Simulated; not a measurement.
Geometry relaxation, with input and output: CH₄BBr

The run: geometry relaxation of CH₄BBr. Method and program: RKS PBE0-D4/def2-TZVP.

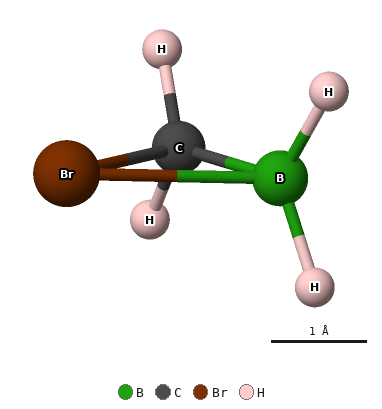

Fig. 1: The starting structure (ball-and-stick view, seen at a tilt).

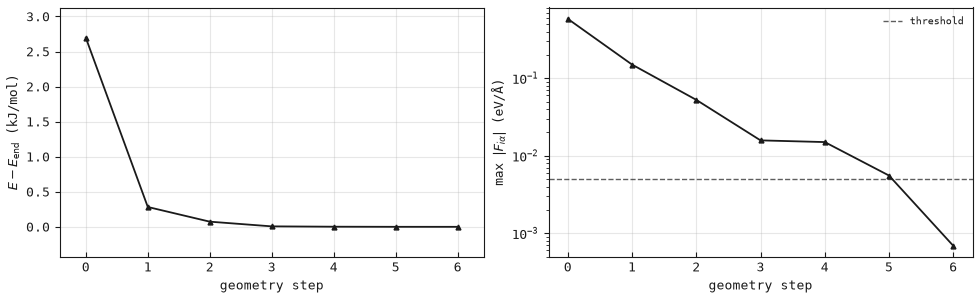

Fig. 2: Progress of the relaxation, step by step (the first geometry is step 0 here and step 1 in the log).

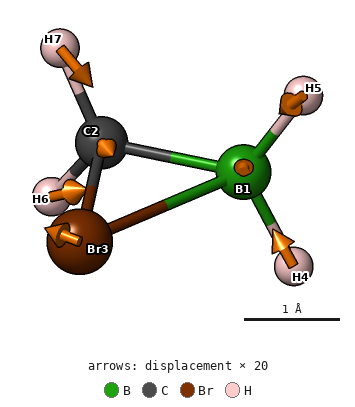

Fig. 3: The starting structure with the displacements as orange arrows, magnified 20 times (ball-and-stick view, seen at a tilt). The two geometries are laid on each other by the best rigid fit. The largest moves after the best rigid fit, 0.028 Å, are those of H6 and H7. Largest moves by element: H 0.028 Å, Br 0.023 Å, C 0.015 Å, B 0.012 Å. Among the contacts that change: C2–Br3 2.011 → 1.988 Å, B1–H4 1.215 → 1.193 Å, C2–H6 1.104 → 1.086 Å, B1–Br3 2.305 → 2.319 Å. Over 6 geometry steps the energy falls by 2.70 kJ/mol. The largest force component goes from 0.58 to 0.00069 eV/Å. (Atoms are counted from 1 in the order of the input.)

The input and output of the run follow.

**Input file**
```yaml
crystal:
  periodic: [false, false, false]
  atoms:
    - {symbol: B, position_ang: [-0.212000, -0.813849, -0.186389]}
    - {symbol: C, position_ang: [0.483097, 0.501307, 0.308123]}
    - {symbol: Br, position_ang: [-1.180225, 1.247497, -0.539723]}
    - {symbol: H, position_ang: [0.067960, -1.256792, -1.282167]}
    - {symbol: H, position_ang: [-0.947460, -1.416349, 0.569517]}
    - {symbol: H, position_ang: [1.335678, 0.938439, -0.239521]}
    - {symbol: H, position_ang: [0.452951, 0.799746, 1.370158]}
basis:
  gaussian: {orbitals: def2-TZVP}
hamiltonian: {xc: pbe0, dispersion: d4}
relax: {f_tol: 0.005, max_steps: 200}
```

Launch command:
```bash
dft run in.yaml --threads 2 --pin off --events-out ev --progress --plain --max-ram 4352MiB
```

**Log**
```
Functional definition: PBE0
  name "PBE0"
  cite "Adamo & Barone, J. Chem. Phys. 110, 6158 (1999) doi:10.1063/1.478522"
  cite "Perdew, Burke & Ernzerhof, Phys. Rev. Lett. 77, 3865 (1996) doi:10.1103/PhysRevLett.77.3865"
  parent pbe
  parameter a = 0.25
  parameter kappa = 0.804
  parameter beta = 0.06672455060314922
  exchange = (1 - a)*pbe_x(kappa = kappa, mu = beta*pi^2/3) + a*exact_x
  correlation = pbe_c(beta = beta)
938 factors; their error is unknown
mean field evaluation 1: about -71808.0937 eV, gradient 4.8e1 eV
mean field evaluation 2: about -71802.0956 eV, gradient 6.5e1 eV
mean field evaluation 4: about -71813.9952 eV, gradient 2.1e0 eV
mean field evaluation 8: about -71814.4304 eV, gradient 1.4e-1 eV
mean field evaluation 16: about -71814.4304 eV, gradient 1.2e-5 eV
mean field -71814.43039199 eV, -2639.1316393363 hartree, gradient 1.2e-5 eV, S^2 0.000000; 0 other end points of the search recorded, 0 dependent functions left out
the calculation of the forces begins
reference -71814.43041938 eV, -2639.1316403431 hartree; 25, 25 occupied and 109, 109 virtual orbitals, 938 factors
relax step   1: F+E_penalty+E_count = -71814.52633809 eV  Δ(F+E_penalty+E_count) = +0.000e0 eV  max|allowed force component| = 5.837e-1 eV/Å  Δτ_max = 0.0000 Å  (27 SCF iters, accepted)
these checks for a lower state are left out or cut short: starts, cluster_reference, orbital_swaps, neighbouring_geometries, increment
938 factors; their error is unknown
mean field -71814.45534673 eV, -2639.1325564060 hartree, gradient 7.2e-6 eV, S^2 0.000000; 0 other end points of the search recorded, 0 dependent functions left out
the calculation of the forces begins
reference -71814.45537404 eV, -2639.1325574098 hartree; 25, 25 occupied and 109, 109 virtual orbitals, 938 factors
relax step   2: F+E_penalty+E_count = -71814.55135449 eV  Δ(F+E_penalty+E_count) = -2.502e-2 eV  max|allowed force component| = 1.501e-1 eV/Å  Δτ_max = 0.0189 Å  (31 SCF iters, accepted)
these checks for a lower state are left out or cut short: starts, cluster_reference, orbital_swaps, neighbouring_geometries, increment
938 factors; their error is unknown
mean field -71814.45751940 eV, -2639.1326362502 hartree, gradient 7.0e-6 eV, S^2 0.000000; 0 other end points of the search recorded, 0 dependent functions left out
the calculation of the forces begins
reference -71814.45754667 eV, -2639.1326372527 hartree; 25, 25 occupied and 109, 109 virtual orbitals, 938 factors
relax step   3: F+E_penalty+E_count = -71814.55352575 eV  Δ(F+E_penalty+E_count) = -2.171e-3 eV  max|allowed force component| = 5.263e-2 eV/Å  Δτ_max = 0.0133 Å  (32 SCF iters, accepted)
these checks for a lower state are left out or cut short: starts, cluster_reference, orbital_swaps, neighbouring_geometries, increment
938 factors; their error is unknown
mean field evaluation 32: about -71814.0328 eV, gradient 7.3e-4 eV
mean field -71814.45820568 eV, -2639.1326614706 hartree, gradient 7.1e-6 eV, S^2 0.000000; 0 other end points of the search recorded, 0 dependent functions left out
the calculation of the forces begins
reference -71814.45823297 eV, -2639.1326624737 hartree; 25, 25 occupied and 109, 109 virtual orbitals, 938 factors
relax step   4: F+E_penalty+E_count = -71814.55422048 eV  Δ(F+E_penalty+E_count) = -6.947e-4 eV  max|allowed force component| = 1.580e-2 eV/Å  Δτ_max = 0.0065 Å  (32 SCF iters, accepted)
these checks for a lower state are left out or cut short: starts, cluster_reference, orbital_swaps, neighbouring_geometries, increment
938 factors; their error is unknown
mean field -71814.45828651 eV, -2639.1326644410 hartree, gradient 7.1e-6 eV, S^2 0.000000; 0 other end points of the search recorded, 0 dependent functions left out
the calculation of the forces begins
reference -71814.45831382 eV, -2639.1326654447 hartree; 25, 25 occupied and 109, 109 virtual orbitals, 938 factors
relax step   5: F+E_penalty+E_count = -71814.55427133 eV  Δ(F+E_penalty+E_count) = -5.085e-5 eV  max|allowed force component| = 1.502e-2 eV/Å  Δτ_max = 0.0067 Å  (32 SCF iters, accepted)
these checks for a lower state are left out or cut short: starts, cluster_reference, orbital_swaps, neighbouring_geometries, increment
938 factors; their error is unknown
mean field -71814.45829528 eV, -2639.1326647634 hartree, gradient 7.1e-6 eV, S^2 0.000000; 0 other end points of the search recorded, 0 dependent functions left out
the calculation of the forces begins
reference -71814.45832259 eV, -2639.1326657670 hartree; 25, 25 occupied and 109, 109 virtual orbitals, 938 factors
relax step   6: F+E_penalty+E_count = -71814.55428719 eV  Δ(F+E_penalty+E_count) = -1.585e-5 eV  max|allowed force component| = 5.560e-3 eV/Å  Δτ_max = 0.0016 Å  (33 SCF iters, accepted)
these checks for a lower state are left out or cut short: starts, cluster_reference, orbital_swaps, neighbouring_geometries, increment
938 factors; their error is unknown
mean field -71814.45829708 eV, -2639.1326648296 hartree, gradient 7.1e-6 eV, S^2 0.000000; 0 other end points of the search recorded, 0 dependent functions left out
the calculation of the forces begins
reference -71814.45832439 eV, -2639.1326658332 hartree; 25, 25 occupied and 109, 109 virtual orbitals, 938 factors
relax step   7: F+E_penalty+E_count = -71814.55428864 eV  Δ(F+E_penalty+E_count) = -1.448e-6 eV  max|allowed force component| = 6.915e-4 eV/Å  Δτ_max = 0.0004 Å  (34 SCF iters, accepted)
938 factors; their error is unknown
mean field evaluation 64: about -71814.4583 eV, gradient 7.0e-6 eV
mean field -71814.45829708 eV, -2639.1326648296 hartree, gradient 7.1e-6 eV, S^2 0.000000; 1 other end points of the search recorded, 0 dependent functions left out
the calculation of the forces begins
reference -71814.45832439 eV, -2639.1326658332 hartree; 25, 25 occupied and 109, 109 virtual orbitals, 938 factors
Total energy: -71814.55431595 eV, -2639.1361934579 hartree
Atom 0 at    -0.201911    -0.817309    -0.181152 Å, force     0.000691    -0.000075     0.000374 eV/Å
Atom 1 at     0.470233     0.498751     0.300845 Å, force     0.000259     0.000034     0.000144 eV/Å
Atom 2 at    -1.165754     1.262445    -0.530498 Å, force    -0.000639     0.000145    -0.000338 eV/Å
Atom 3 at     0.069635    -1.248768    -1.260171 Å, force    -0.000220     0.000191     0.000004 eV/Å
Atom 4 at    -0.928706    -1.405639     0.560342 Å, force    -0.000130     0.000204    -0.000162 eV/Å
Atom 5 at     1.312451     0.923486    -0.236462 Å, force     0.000021    -0.000248    -0.000012 eV/Å
Atom 6 at     0.444054     0.787033     1.347094 Å, force     0.000019    -0.000250    -0.000009 eV/Å
Dipole moment:     0.223932     0.191325     0.139287 e Å
```

**Trajectory as extended XYZ (Å, eV, eV/Å), 7 frames, from step=1 to step=7**
```
7
Properties=species:S:1:pos:R:3:forces:R:3 step=1 energy=-71814.52634
B    -0.2120   -0.8138   -0.1864    0.0099  -0.1577  -0.0081
C     0.4831    0.5013    0.3081    0.0803   0.1541   0.0572
Br   -1.1802    1.2475   -0.5397    0.2249  -0.0592   0.1182
H     0.0680   -1.2568   -1.2822   -0.1116   0.1901   0.4359
H    -0.9475   -1.4163    0.5695    0.2914   0.2534  -0.2990
H     1.3357    0.9384   -0.2395   -0.4841  -0.2275   0.2794
H     0.4530    0.7997    1.3702   -0.0108  -0.1532  -0.5837
7
Properties=species:S:1:pos:R:3:forces:R:3 step=2 energy=-71814.55135
B    -0.2045   -0.8167   -0.1825   -0.0053  -0.0371  -0.0061
C     0.4806    0.4944    0.3061   -0.0421   0.1072  -0.0138
Br   -1.1675    1.2493   -0.5326    0.0525  -0.0094   0.0280
H     0.0657   -1.2482   -1.2682   -0.0199   0.0428   0.1299
H    -0.9376   -1.4058    0.5614    0.0951   0.0609  -0.0797
H     1.3180    0.9321   -0.2378   -0.1065  -0.0926   0.0919
H     0.4453    0.7950    1.3536    0.0261  -0.0718  -0.1501
7
Properties=species:S:1:pos:R:3:forces:R:3 step=3 energy=-71814.55353
B    -0.2072   -0.8118   -0.1836    0.0526  -0.0290   0.0264
C     0.4699    0.4996    0.3007   -0.0272  -0.0228  -0.0169
Br   -1.1708    1.2595   -0.5335    0.0510  -0.0032   0.0277
H     0.0719   -1.2469   -1.2577   -0.0136  -0.0030  -0.0400
H    -0.9255   -1.4037    0.5612   -0.0407  -0.0073   0.0093
H     1.3145    0.9198   -0.2343    0.0079   0.0357  -0.0377
H     0.4473    0.7835    1.3471   -0.0300   0.0297   0.0313
7
Properties=species:S:1:pos:R:3:forces:R:3 step=4 energy=-71814.55422
B    -0.2027   -0.8159   -0.1815    0.0036  -0.0087   0.0012
C     0.4719    0.4979    0.3017   -0.0061   0.0042  -0.0030
Br   -1.1658    1.2572   -0.5310   -0.0078   0.0158  -0.0029
H     0.0686   -1.2469   -1.2603    0.0038  -0.0058  -0.0070
H    -0.9295   -1.4037    0.5598   -0.0034  -0.0070   0.0061
H     1.3128    0.9239   -0.2360    0.0093   0.0014  -0.0051
H     0.4446    0.7875    1.3473    0.0006   0.0001   0.0107
7
Properties=species:S:1:pos:R:3:forces:R:3 step=5 energy=-71814.55427
B    -0.2016   -0.8178   -0.1810    0.0008   0.0077   0.0011
C     0.4705    0.4982    0.3009   -0.0150   0.0087  -0.0075
Br   -1.1657    1.2638   -0.5304    0.0066  -0.0093   0.0028
H     0.0698   -1.2489   -1.2599    0.0005  -0.0026  -0.0057
H    -0.9284   -1.4057    0.5603   -0.0043  -0.0034   0.0031
H     1.3119    0.9235   -0.2369    0.0062  -0.0005   0.0021
H     0.4434    0.7870    1.3469    0.0052  -0.0006   0.0040
7
Properties=species:S:1:pos:R:3:forces:R:3 step=6 energy=-71814.55429
B    -0.2019   -0.8173   -0.1811    0.0000   0.0009   0.0001
C     0.4705    0.4986    0.3010   -0.0056   0.0023  -0.0028
Br   -1.1659    1.2622   -0.5306    0.0034  -0.0016   0.0017
H     0.0696   -1.2486   -1.2602    0.0001  -0.0009  -0.0006
H    -0.9288   -1.4054    0.5603   -0.0004  -0.0010   0.0003
H     1.3125    0.9235   -0.2365    0.0012   0.0001   0.0006
H     0.4440    0.7870    1.3471    0.0012   0.0001   0.0007
7
Properties=species:S:1:pos:R:3:forces:R:3 step=7 energy=-71814.55429
B    -0.2019   -0.8173   -0.1812    0.0007  -0.0001   0.0004
C     0.4702    0.4988    0.3008    0.0003   0.0000   0.0001
Br   -1.1658    1.2624   -0.5305   -0.0006   0.0001  -0.0003
H     0.0696   -1.2488   -1.2602   -0.0002   0.0002   0.0000
H    -0.9287   -1.4056    0.5603   -0.0001   0.0002  -0.0002
H     1.3125    0.9235   -0.2365    0.0000  -0.0002   0.0000
H     0.4441    0.7870    1.3471    0.0000  -0.0003   0.0000
```

**Results in brief**

| quantity | value |
| --- | --- |
| outcome | converged |
| total energy | −71814.5543 eV |
| mean-field energy | −71814.4583 eV |
| dispersion energy | −0.0960 eV |
| SCF solution under orbital rotations | stable |
| largest force (length of the vector) at the end | 0.001 eV/Å |
| dipole moment | 1.56 D |
| hardware | 2 threads of Arm Neoverse V1, 95 GiB of memory available, shared host |
| wall time | 24 s (CPU time 46 s) |
| peak memory | 0.25 GiB |
